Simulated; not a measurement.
# The complex V_F-Pt_Mg in MgF2 (P4_2/mnm) at charge −1, part 2 of 2

Aim: the structure, spin and electronic states of V_F-Pt_Mg in MgF2 (P4_2/mnm) with charge −1. The model is a cell of 72 host atoms with 1 site emptied and Pt put on another atom's site.

Plane-wave PAW DFT, PBEsol; relaxation and single points of a defect supercell at fixed charge in a uniform background.

So far: Set-up; Relaxing the atoms, PBEsol.

## 2. Relaxing the atoms, PBEsol (continued)

Level of this step: plane-wave PAW DFT, PBEsol; relaxation of all atoms of a defect supercell at fixed charge in a uniform background; PAW set soft_1.

Step by step:

| step | energy less that of the first step (eV) | largest force component (eV/Å) |
| --- | --- | --- |
| 1 | 0.0000 | 4.1942 |
| 2 | -2.5975 | 2.5460 |
| 3 | -3.9040 | 1.8124 |
| 4 | -4.5412 | 1.0800 |
| 5 | -4.7898 | 0.2408 |
| 6 | -4.8382 | 0.0748 |
| 7 | -4.8423 | 0.0225 |
| 8 | -4.8426 | 0.0095 |

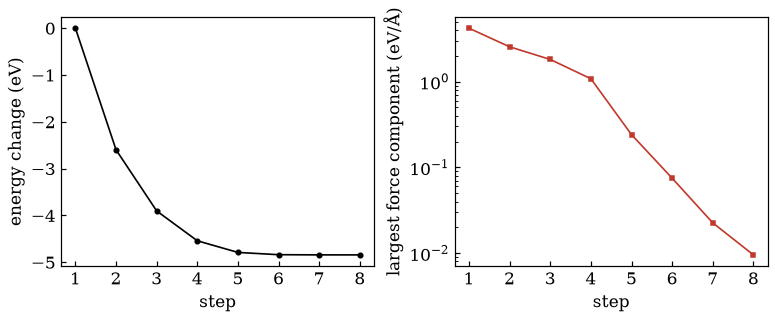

Energy and largest force along the relaxation.

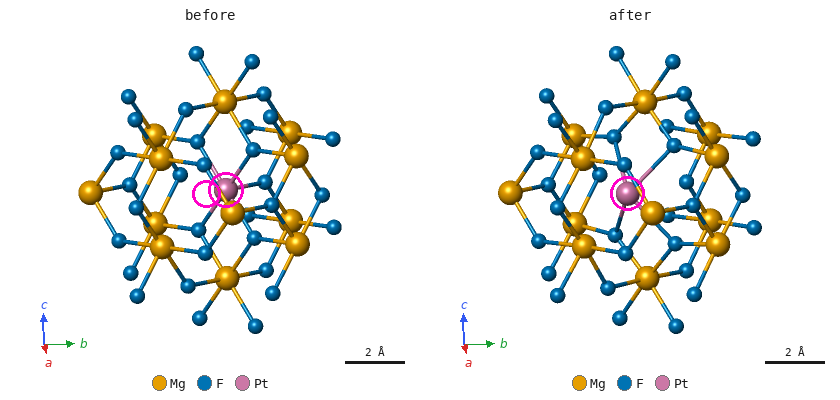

Before and after: the atoms that start within 5 Å of the centre. Pt25, which moves most, is ringed if it is among them. A ring with no atom in it marks the empty centre.

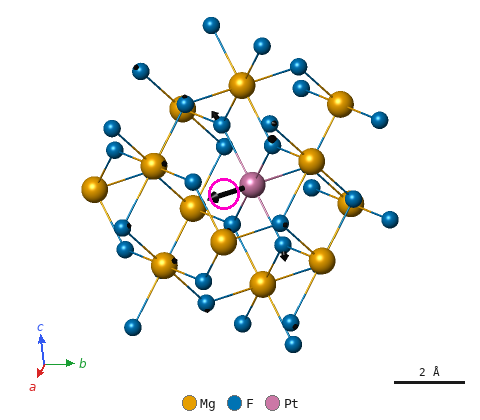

Displacements in the relaxation from the typed sites near the centre, exaggerated, the mean shift taken out; the longest in the cell stands for 0.92 Å. A ring marks the centre wherever it is empty.

The atoms that moved most (Å, from the sites as typed, ahead of the random displacement, the mean shift of all atoms taken out):

| atom | dx | dy | dz | length |
| --- | --- | --- | --- | --- |
| Pt25 | 0.648 | -0.648 | 0.000 | 0.917 |
| F32 | 0.111 | 0.031 | 0.174 | 0.209 |
| F28 | -0.031 | -0.111 | -0.174 | 0.209 |
| F34 | -0.030 | -0.111 | 0.174 | 0.208 |
| F27 | 0.111 | 0.030 | -0.174 | 0.208 |
| Mg67 | -0.076 | 0.076 | -0.011 | 0.108 |
| Mg61 | -0.076 | 0.076 | 0.011 | 0.108 |
| F71 | 0.058 | 0.058 | 0.024 | 0.085 |

The largest force component ends at 0.0095 eV/Å, within the tolerance of 0.02 eV/Å. The energy fell by 4.84 eV, counted from the randomly displaced start.

The atoms nearest to the centre after the run:

| atom | distance (Å) |
| --- | --- |
| Pt25 | 0.074 |
| F32 | 2.383 |
| F34 | 2.386 |
| F27 | 2.394 |
| F28 | 2.398 |
| Mg67 | 2.656 |
| Mg61 | 2.665 |
| F29 | 3.065 |

## 3. Levels and charges at this geometry

Defect states can disperse in a cell of this size, so the energy is taken again at a 2×2×2 shifted mesh, on the relaxed structure. This run also reports how far each state near the gap is spread, and the spin density at the nuclei.

The sampling is now a 2×2×2 shifted mesh.

File qm1_M2.point/input.yaml:

```yaml
crystal:
  checkpoint: "../qm1_M2.relax.run"
  host: checkpoint
total_charge: -1
basis:
  ecutwfc: 420
  xc_grid: 2
hamiltonian:
  xc: pbesol
  pseudopotentials: { kind: paw, paw: { folder: soft_1 }, xc_functional: pbe }
kpoints:
  mp_grid: { grid: [2, 2, 2], shift: [0.5, 0.5, 0.5] }
magnetization:
  spin_polarized: true
  initial_magnetization: 2
  spin_locking: { lock_magnetization: hard }
scf:
  occupations: { method: fermi_dirac, width: 0.01 }
  max_iter: 80
output:
  forces: true
  eigenvalues: true
  charged_corrections:
    epsilon: [2.03, 2.03, 2.06]
    static_epsilon: [5.73, 5.73, 4.84]
    defect_position: [0.325866, 0.674134, 0.5]
  eigenstates: { localisation: true }
  populations: true
  efg: {}
  band_densities: [{ bands: [v1, v1] }, { bands: [c1, c1] }]
  write_density: true
  write_potential: true
  volumetric_format: npy
checkpoint:
  read: "../qm1_M2.relax.run"
  write: "../qm1_M2.point.run"
  compress: false
  write_wavefunctions: false
  write_every: 100000
```

The run is started by

```sh
> dft run input.yaml --threads 4 --pin off --max-ram 15073MiB --backend cpu --events-out ev --progress --plain --runs-dir out
```

Numbers of over 12 decimals in the logs are rounded to 6 here.

What it wrote:

```text
[...]
crystal.checkpoint: the structure is that of <dir>, a `relax` run, at its step 8: its result, under pbesol at a charge of -1 e; 71 atoms read, 0 with a starting moment; crystal.structure_sha256 for this input is
Pt: output.efg is read without spin–orbit coupling, which moves field gradients at and beside such atoms by some per cent and up to a factor of two; PAW files take it under magnetization.noncollinear and magnetization.spin_orbit
[...]
Crystal: 71 atoms, lattice volume = 791.292 Å³
Basis set: ecut = 420 eV, 15483 PW (Γ), exchange–correlation on 128×128×128 points (8 copies of the dense FFT grid, shifted against one another)
Bands: 361, of which v1, the nominal top of the filled ones, is band 289 counted from 1 (288 counted from 0)
Symmetry: 1 space group operations
[...]
k-points: 4 of 8 (time reversal used)
[...]
Stability of the state it starts from, as read at its close in the collinear treatment: not read negative (Ritz values of 1 − χ₀K, real part plus size of imaginary part, from 1.1 to 1.4, by its mixing steps under no symmetry); [...]
Starting moments: Σ|m| = 2 μB on 71 of 71 sites; this step starts from the density that it was given
[...]
iter 1 solved again at ethr=3.33e-8 eV; its pass at ethr=3.10e-3 eV (dr2=1.92e-4 eV) is discarded
[...]
SCF iter   4: F=-94086.060807 eV  HF=-94086.060807 eV  |F-HF|=1.02e-9  |Δ(HF+E_count)|=   9.29e-8  Δρ=9.00e-7 (↑5.47e-7 ↓9.00e-7)  dr2=5.48e-9  dr2_m=1.91e-9  M=2.000 μB ∫|m|=2.056 μB  ethr=1.68e-11  ⟨swp⟩=7.1  Hψ=15230  notcnv=0
SCF 1 converged in 4 iterations: F = -94086.060807 eV  dr2 = 5.48e-9
[...]
SCF converged after 4 iterations
Magnetization: 2.0000 μB (290.0000 up, 288.0000 down)
Absolute magnetization: 2.0558 μB (∫|ρ↑−ρ↓|, with the PAW one-centre terms)
[...]
Per-site moments (μB) at R_I (Å): [(0.00013402, 0.818326), (2.2171516846976223e-5, 0.818923), (0.000215571, 0.824369), [... 68 left out ...]
Free energy (F): -94086.060807 eV
[...]
Internal energy: -94086.060807 eV  (E = F + TS)
E sigma→0 (E₀):  -94086.060807 eV
Fermi energy:    6.574899 (↑ 8.241322, ↓ 6.170999) eV
[...]
--- Forces (eV/Å), atoms counted from 1 ---
  atom   1  Mg     0.00066547     0.00063598     0.00067506
  atom   2  Mg     0.00168258    -0.00166426    -0.00023178
  [... 16 atoms left out ...]
  atom  19  Mg    -0.00064305     0.00109765    -0.00959959
  [... 5 atoms left out ...]
  atom  25  Pt     0.00370149    -0.00445184    -0.00061783
  [... 1 atom left out ...]
  atom  27  F      0.00057373     0.00480826    -0.00546902
  atom  28  F     -0.00275786    -0.00031951    -0.00341619
  atom  29  F     -0.00179681     0.00160512     0.00033376
  atom  30  Mg    -0.00174713     0.00075800     0.00880102
  [... 1 atom left out ...]
  atom  32  F     -0.00003935     0.00281992     0.00359162
  [... 1 atom left out ...]
  atom  34  F     -0.00508794    -0.00023213     0.00564240
  [... 26 atoms left out ...]
  atom  61  Mg     0.00283944    -0.00203973    -0.00284519
  [... 5 atoms left out ...]
  atom  67  Mg     0.00244951    -0.00285898     0.00308822
  [... 4 atoms left out ...]
  max |Σ_I F_I| component: 2.62e-5 eV/Å
--- PAW observables at the nuclei: V_zz in 10²¹ V/m², potentials from the cell's mean, atoms counted from 1 ---
  [... 36 lines on atoms farther from the defect left out ...]
  atom  19  Mg V_zz =    +0.341006   η = 0.6134   by run symmetry: allowed
            electrostatic potential = -1100.693431 V   contact ρ = 7790.689097 e/Å³   contact ρ_s (e/Å³): all electrons +0.020028, valence +0.019602
  [... 10 lines on atoms farther from the defect left out ...]
  atom  25  Pt V_zz =   -43.422755   η = 0.0653   by run symmetry: allowed
[...]
atom  27  F  V_zz =    -6.220667   η = 0.3796   by run symmetry: allowed
[...]
atom  28  F  V_zz =    -6.217385   η = 0.3792   by run symmetry: allowed
[...]
atom  29  F  V_zz =    -3.453879   η = 0.8679   by run symmetry: allowed
[...]
atom  30  Mg V_zz =    +0.340426   η = 0.6161   by run symmetry: allowed
[...]
atom  32  F  V_zz =    -6.219826   η = 0.3795   by run symmetry: allowed
[...]
atom  34  F  V_zz =    -6.224087   η = 0.3806   by run symmetry: allowed
[...]
atom  61  Mg V_zz =    +0.291935   η = 0.2841   by run symmetry: allowed
[...]
atom  67  Mg V_zz =    +0.291443   η = 0.2850   by run symmetry: allowed
[...]
F Makov-Payne    = n/a  (the rows are of the electrons' constant alone; dft place-levels tells what screens the charge)
[...]
--- Band table (eV; the first three rows and the last of 8) ---
[...]
[... further k-points left out ...]
--- Löwdin populations: 71 sites ---
  site symbol       q [e]    m [muB]
     0     Mg      8.3467     0.0003
     1     Mg      8.3468     0.0002
  [... 16 atoms left out ...]
    18     Mg      8.3485     0.0026
  [... 5 atoms left out ...]
    24     Pt     17.8221     1.4459
  [... 1 atom left out ...]
    26      F      7.7286     0.0707
    27      F      7.7287     0.0707
    28      F      7.7849    -0.0002
    29     Mg      8.3485     0.0026
  [... 1 atom left out ...]
    31      F      7.7287     0.0707
  [... 1 atom left out ...]
    33      F      7.7286     0.0708
  [... 26 atoms left out ...]
    60     Mg      8.4514     0.0570
  [... 5 atoms left out ...]
    66     Mg      8.4514     0.0570
  [... 4 atoms left out ...]
  spilling = 0.004516 (of n_electrons = 578.000000)
--- Band densities, each state counted as filled ---
  window                                       electrons  max residual (eV)  cut levels
  bands: [v1, v1]                    1.000000 + 1.000000             2.0e-4           0
  bands: [c1, c1]                    1.000000 + 1.000000             1.7e-4           0
```

It took 3.3 min on 4 threads of Arm Neoverse V2, shared host; peak memory 5.4 GiB; 12 min of CPU time.

Under PBEsol at a 2×2×2 shifted mesh the largest force component on this structure is 0.01 eV/Å.

States next to the filling edge at the first k-point, on the run's own zero (eigenstates.tsv). The participation number counts the atoms that a state is spread over, of 71; bands count from 0.

| spin | band | energy (eV) | occupation | participation | largest share on | share |
| --- | --- | --- | --- | --- | --- | --- |
| down | 282 | 2.515 | 1.00 | 2.6 | F29 | 0.60 |
| down | 283 | 2.790 | 1.00 | 1.5 | F29 | 0.81 |
| down | 284 | 5.211 | 1.00 | 1.6 | Pt25 | 0.78 |
| down | 285 | 5.310 | 1.00 | 1.4 | Pt25 | 0.85 |
| down | 286 | 5.412 | 1.00 | 1.5 | Pt25 | 0.81 |
| down | 287 | 5.674 | 1.00 | 1.3 | Pt25 | 0.86 |
| down | 288 | 6.668 | 0.00 | 1.6 | Pt25 | 0.79 |
| down | 289 | 7.335 | 0.00 | 3.7 | Pt25 | 0.50 |
| down | 290 | 10.045 | 0.00 | 66.1 | F39 | 0.02 |
| down | 291 | 10.834 | 0.00 | 39.9 | Pt25 | 0.08 |
| down | 292 | 11.017 | 0.00 | 54.2 | Pt25 | 0.04 |
| up | 284 | 4.616 | 1.00 | 1.4 | Pt25 | 0.85 |
| up | 285 | 4.801 | 1.00 | 1.6 | Pt25 | 0.79 |
| up | 286 | 4.899 | 1.00 | 1.6 | Pt25 | 0.79 |
| up | 287 | 5.119 | 1.00 | 1.9 | Pt25 | 0.72 |
| up | 288 | 5.165 | 1.00 | 1.4 | Pt25 | 0.85 |
| up | 289 | 6.482 | 1.00 | 4.1 | Pt25 | 0.47 |
| up | 290 | 10.009 | 0.00 | 66.8 | Pt25 | 0.02 |
| up | 291 | 10.767 | 0.00 | 33.3 | Pt25 | 0.10 |
| up | 292 | 10.934 | 0.00 | 47.0 | Pt25 | 0.06 |
| up | 293 | 11.464 | 0.00 | 48.1 | F39 | 0.04 |
| up | 294 | 11.742 | 0.00 | 26.8 | Pt25 | 0.13 |

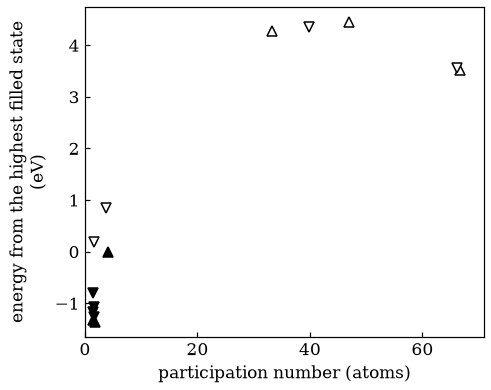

States next to the filling edge at the first k-point: energy against spread. Filled marks are occupied, open marks empty; triangles up and down are the spins.

Under PBEsol at the first k-point of a 2×2×2 shifted mesh, the highest filled state is spin up, spread over 4 of 71 atoms, and the lowest empty one, 0.19 eV above it, is spin down, spread over 2 of 71 atoms.

Löwdin populations of the atoms near the centre, and their excess over far atoms of the same element, which can also hold differences between inequivalent host sites (the log counts sites from 0):

| atom | distance from the centre (Å) | electrons | excess |
| --- | --- | --- | --- |
| Pt25 | 0.07 | 17.822 | - |
| F32 | 2.38 | 7.729 | -0.050 |
| F34 | 2.39 | 7.729 | -0.050 |
| F27 | 2.39 | 7.729 | -0.050 |
| F28 | 2.40 | 7.729 | -0.049 |
| Mg67 | 2.66 | 8.451 | 0.105 |
| Mg61 | 2.67 | 8.451 | 0.105 |
| F29 | 3.06 | 7.785 | 0.007 |

The largest moments in the atoms' spheres: Pt25 0.98, F34 0.07, F32 0.07, F27 0.07, F28 0.07, Mg61 0.01 μB.

Contact couplings A = (2/3) μ0 ge μB gN μN ρs / (2S h), for each element's most abundant magnetic isotope:

| atom | isotope | distance from the centre (Å) | contact spin density (e/Å³) | A (MHz) |
| --- | --- | --- | --- | --- |
| Pt25 | 195Pt | 0.07 | 125 | 9022.8 |
| F34 | 19F | 2.39 | 0.774 | 241.3 |
| F27 | 19F | 2.39 | 0.773 | 241.1 |
| F32 | 19F | 2.38 | 0.773 | 240.9 |
| F28 | 19F | 2.40 | 0.772 | 240.8 |
| F47 | 19F | 3.51 | 0.146 | 45.4 |
| F64 | 19F | 3.41 | 0.131 | 40.9 |
| F9 | 19F | 3.41 | 0.131 | 40.8 |
| F70 | 19F | 3.40 | 0.131 | 40.8 |
| F15 | 19F | 3.40 | 0.131 | 40.8 |

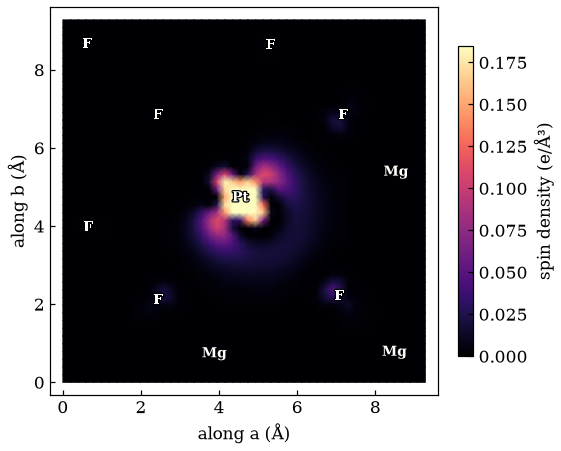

Spin density in the ab plane at fractional z = 0.500, through the centre, with atoms of Mg and F and Pt within 0.45 Å of it.

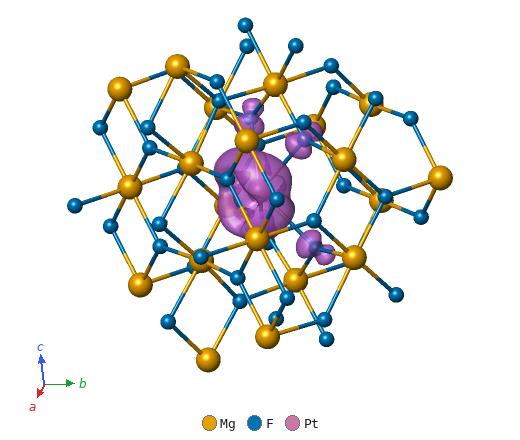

Surface of spin density = 0.043 e/Å³, which holds about 70 % of the integral of its size. Atoms within 5.5 Å of the centre are drawn.

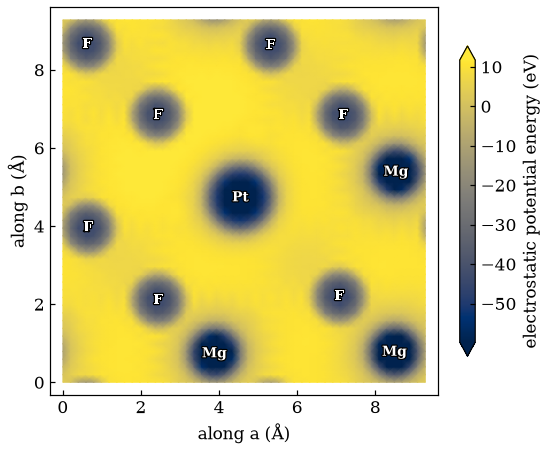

Electrostatic potential energy in the ab plane at fractional z = 0.500, through the centre, with atoms of Mg and F and Pt within 0.45 Å of it. With pseudopotentials it is smooth inside the atoms' cores, unlike the true potential.

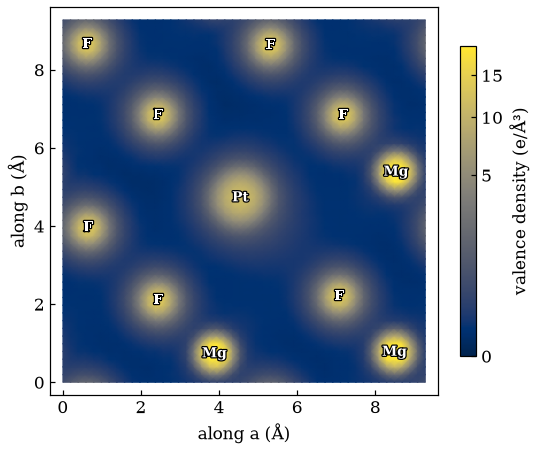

Valence density in the ab plane at fractional z = 0.500, through the centre, with atoms of Mg and F and Pt within 0.45 Å of it. It is the smooth field of the valence electrons, not physical close to the nuclei. The colour scale is stretched toward low values.

From the caveats of place-levels on the PBEsol run of this state at a 2×2×2 shifted mesh, each cut to its opening words:

- charge −1 (2 μB): its displacements don't fall off away from the defect: farther atoms stand 0.021 Å off the host's places
- charge −1 (2 μB): flagged: stability check not made

## 4. Outcome

| Quantity | Value |
| --- | --- |
| charge | −1 |
| total moment | 2.00 μB, locked in the input |
| energy over the lowest state of this charge, uncorrected | 0.47 eV |
| energy gained in the first finished relaxation of this state as set up | 4.84 eV, from the randomly displaced start |
| largest displacement from the ideal sites | 0.92 Å |
| atoms nearest to the centre | Pt 0.07, F 2.38, F 2.39, F 2.39, F 2.40, Mg 2.66, Mg 2.67 Å |
| correction by place-levels, image charge and alignment (PBEsol) | 0.20 eV |
| highest filled state at the first k-point | spin up, spread over 4 of 71 atoms |
| lowest empty state at the first k-point | 0.19 eV above it, spin down, spread over 2 of 71 atoms |
| largest moment in an atom's sphere | 0.98 μB on Pt25 |
| largest contact hyperfine coupling | 9023 MHz (195Pt, Pt25) |

What this shows: At charge −1 the cell relaxes by 4.84 eV from its start (a figure that depends in part on that start) in its first finished relaxation; after the last one (PBEsol) atoms stand up to 0.92 Å from the ideal sites; at the first k-point the highest filled state is spread over 4 of 71 atoms and the lowest empty one lies 0.19 eV above it. place-levels (PBEsol) holds charge −1 at 0 μB (lowest) and 2 μB (0.48 eV over the lowest), and puts (0/−1) at 4.62 eV above the valence top, with a gap of 6.89 eV. Another run of this charge, with another spin or start, lies 0.47 eV lower under PBEsol at a 2×2×2 shifted mesh, so this is not the ground state. The energy fell by 4.843 eV from the randomly displaced start; against the sites as typed, Pt25 ends farthest off, by 0.92 Å, once the mean shift is taken out. Keep in mind: PBEsol makes the gap too small and tends to spread out bound carriers; spin–orbit coupling, which can matter with heavy atoms, is left out.

[Logs are printed without paths, hosts, clocks, repeated set-up lines and the standing remarks that a program may print on its own settings, such as how far it seeks lower states.]

[Hosts, paths, dates, database ids (printed as entryN), source tags and the programs' standing remarks are cut or masked in the printed files.]

[A defect's name tells the site on which it was built; relaxed atoms can leave that site.]

[For some hosts the program warned that the k-mesh of the response run may be too coarse for force constants and the static dielectric constant; such warnings are not shown here.]
